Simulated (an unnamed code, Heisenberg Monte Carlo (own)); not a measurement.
# CoRh2O4: the spin model worked by hand

Task: from a short table of exchange couplings for CoRh2O4, derive the molecular field and what follows from it.

Method: PBE with U = 3.5 eV on Co d and U = 2 eV on Rh d; plane-wave spin-polarised DFT, collinear, default PAW files, exchange couplings from one run's states, in the unnamed code.

**Measured values to reproduce.**

For CoRh2O4, normal spinel (literature sample without inversion), “Tuning magnetic frustration on the diamond lattice of the A-site magnetic spinels CoAl2-xGaxO4: Lattice expansion and site disorder” (2008, arxiv:0811.1386) quotes earlier work: ordering temperature (T_N, literature value) 25 K [literature value quoted in a comparison table].

## Step 1: The structure

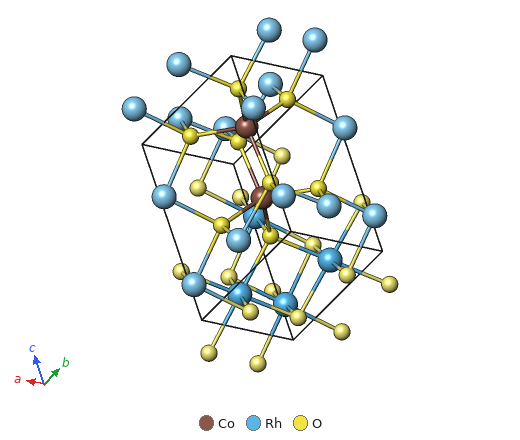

The starting structure, seen from a free direction (cobalt brown, rhodium blue, oxygen yellow). Some periodic images of atoms are drawn too.

## Step 2: What the run gave

Input file input.yaml:

```yaml
crystal:
  lattice:
    - [0.0, 4.2517911642, 4.2517911642]
    - [4.2517911642, 0.0, 4.2517911642]
    - [4.2517911642, 4.2517911642, 0.0]
  atoms:
    - { symbol: Co, position: [0.5, 0.5, 0.5], spin: 2.4 }
    - { symbol: Co, position: [0.75, 0.75, 0.75], spin: -2.4 }
    - { symbol: Rh, position: [0.125, 0.125, 0.625] }
    - { symbol: Rh, position: [0.125, 0.125, 0.125] }
    - { symbol: Rh, position: [0.125, 0.625, 0.125] }
    - { symbol: Rh, position: [0.625, 0.125, 0.125] }
    - { symbol: O, position: [0.88386296, 0.34841111, 0.88386296] }
    - { symbol: O, position: [0.88386296, 0.88386296, 0.88386296] }
    - { symbol: O, position: [0.88386296, 0.88386296, 0.34841111] }
    - { symbol: O, position: [0.36613704, 0.36613703, 0.9015889] }
    - { symbol: O, position: [0.36613703, 0.9015889, 0.36613704] }
    - { symbol: O, position: [0.34841111, 0.88386296, 0.88386296] }
    - { symbol: O, position: [0.36613704, 0.36613703, 0.36613704] }
    - { symbol: O, position: [0.9015889, 0.36613704, 0.36613703] }
magnetization:
  spin_polarized: true
kpoints:
  mp_grid: { grid: [6, 6, 6] }
  band_path:
    path:
      - [0.0, 0.0, 0.0]
      - [-0.5, -0.5, 0.0]
      - [-0.375, -0.375, 0.25]
      - [-0.375, 0.0, 0.375]
      - [0.0, 0.0, 0.0]
      - [0.0, 0.0, 0.5]
      - [-0.5, -0.25, 0.25]
    npoints: 11
hamiltonian:
  xc: pbe
  hubbard:
    sites:
      - { species: Co, l: d, u_eff: 3.5, starting_ns: occupation_matrices }
      - { species: Rh, l: d, u_eff: 2.0, starting_ns: occupation_matrices }
scf:
  occupations: { method: fermi_dirac, width: 0.02 }
  lower_state_search: "off"
output:
  write_bands: true
  eigenstates:
    nscf_kmesh: { grid: [6, 6, 6] }
    top_band: c150
    exchange_couplings: { magnetic: [{ species: Co }] }
checkpoint:
  read: ground.run
```

Started as:

```sh
$ dft run input.yaml --threads 4 --pin off --max-ram 15360MiB --backend cpu --events-out ev --progress --plain --runs-dir out
```

Numbers of over 12 decimals in the logs are rounded to 6 here.

The log of the run:

```text
[...]
k-point 1 ↑: bands = [... 71 lower, 11.8336, 12.2408, 12.2408, 12.2710, 15.0152, 15.0152, 15.0602, 15.7660, ... 14 higher]
  k-point 2 ↑: bands = [... 71 lower, 11.9892, 12.2042, 12.2042, 12.2642, 14.9175, 14.9175, 15.1036, 15.5465, ... 14 higher]
  k-point 15 ↓: bands = [... 71 lower, 12.1899, 12.4010, 12.5238, 12.5383, 14.2212, 14.6960, 14.6987, 14.9565, ... 14 higher]
Occupation matrices written to <dir>
[key lines of the parts left out:]
SCF converged after 14 iterations
Magnetization: 0.0000 μB (75.0000 up, 75.0000 down)
Free energy (F): -40387.524540 eV
Fermi energy:    13.308429 eV
```

The job ended after 9.8 min (4 threads of Arm Neoverse V1, shared host; peak memory 3.4 GiB; 39 min of CPU time).

This run about the antiferromagnetic state, at constrained moments, gave the couplings below. The convention is E = −Σ J_ij e_i·e_j over ordered pairs of unit vectors, so every pair counts twice and J > 0 favours parallel moments. The Co atoms that carry the moments see the same couplings, so one of them stands for all; s is +1 for neighbours whose moment is parallel in this state and −1 for opposed ones.

| distance (Å) | neighbours z | s | J (meV) |
| --- | --- | --- | --- |
| 3.68 | 4 | -1 | -0.728 |
| 6.01 | 12 | +1 | 0.0299 |
| 7.05 | 12 | -1 | -0.045 |
| 8.50 | 6 | +1 | 0.075 |

Shells beyond 8.50 Å are left out: from this cut on the running sum stays, over the next shells, within 2.5 % of the sum out to 10.4 Å, so closeness to the program's value is partly built in; the exercise shows the formula.

## Step 3: The molecular field

In mean field each spin sees h = 2 J₀ m along its own direction, with J₀ = Σ z s J (the 2 comes from counting each pair twice). For classical unit spins m = coth x − 1/x with x = h/k_BT, which is x/3 for small x, so order sets in at k_BT = 2 J₀/3.

| distance (Å) | z × s × J | term (meV) | running J₀ (meV) | 2 J₀/3k_B (K) |
| --- | --- | --- | --- | --- |
| 3.68 | 4 × (-1) × (-0.728) | 2.91 | 2.91 | 22.5 |
| 6.01 | 12 × (+1) × (0.0299) | 0.359 | 3.27 | 25.3 |
| 7.05 | 12 × (-1) × (-0.045) | 0.54 | 3.81 | 29.5 |
| 8.50 | 6 × (+1) × (0.075) | 0.450 | 4.26 | 33.0 |

With k_B = 0.08617 meV/K: T = 2 × 4.261 / (3 × 0.08617) = 33.0 K. The program, summing all shells, gives 33.8 K.

## Step 4: Results

```json
{
  "J₀ from the table": "4.26 meV",
  "mean-field temperature by hand": "33.0 K",
  "mean-field temperature of the program": "33.8 K"
}
```

In words: The table gives J₀ = 4.26 meV and a mean-field temperature of 33.0 K, 2.4 % from the program's value. Summed by distance, the neighbours at 3.68 Å support the order most, with 2.91 meV. Fluctuations lower the estimate: 25.7 K by Tyablikov, 24.5 K by Monte Carlo (own code), smoothed heat-capacity peak and 27.1 K by its susceptibility peak, against 33.8 K in mean field.

Caveats: The temperatures are classical; quantum spins would order higher, so which level comes nearest to experiment can rest on a cancellation. On simple test lattices, Monte Carlo cells of this size put the heat-capacity peak about 5 % under the transition. This exercise is set only for crystals whose listed pairs give the program's mean-field value within 4 %, so that agreement is no test of the method. Temperatures are for classical spins of fixed length. The cell is a computed entry of a database, at its computed volume; whether it is the phase that this substance takes at low temperature was not checked, so the results belong to this structure alone. The program's own search for lower states was off in the run that this rests on.

Computed beside measured:

| quantity | measured | mean field, by hand | Tyablikov | Monte Carlo (own code), smoothed heat-capacity peak | its susceptibility peak |
| --- | --- | --- | --- | --- | --- |
| ordering temperature (K) | 25 | 33.0 (+31.9 %) | 25.7 (+2.8 %) | 24.5 (-2.1 %) | 27.1 (+8.4 %) |

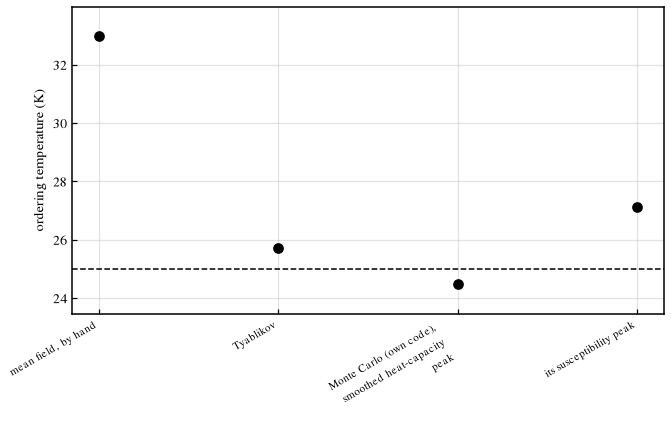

The ordering temperature by level; the dashed line is the measured value.

Measured values from arxiv:0811.1386 (2008).

**Verdict.** For the ordering temperature, of the levels listed nearest comes Monte Carlo (own code), smoothed heat-capacity peak (-2.1 %, good agreement) and farthest mean field, by hand (+31.9 %, a clear miss). No cell relaxation is part of this session.

[Logs and program files are shortened in this print: banners, set-up blocks, solver, clock and traceback lines can be left out without a mark of their own.]

[Logs are printed without paths, hosts, clocks, repeated set-up lines and the standing remarks that a program may print on its own settings, such as how far it seeks lower states.]

[Hosts, paths, dates, database ids (printed as entryN), source tags and the programs' standing remarks are cut or masked in the printed files.]

[Where a cell is said to come from a database of computed structures, the database is the Materials Project.]
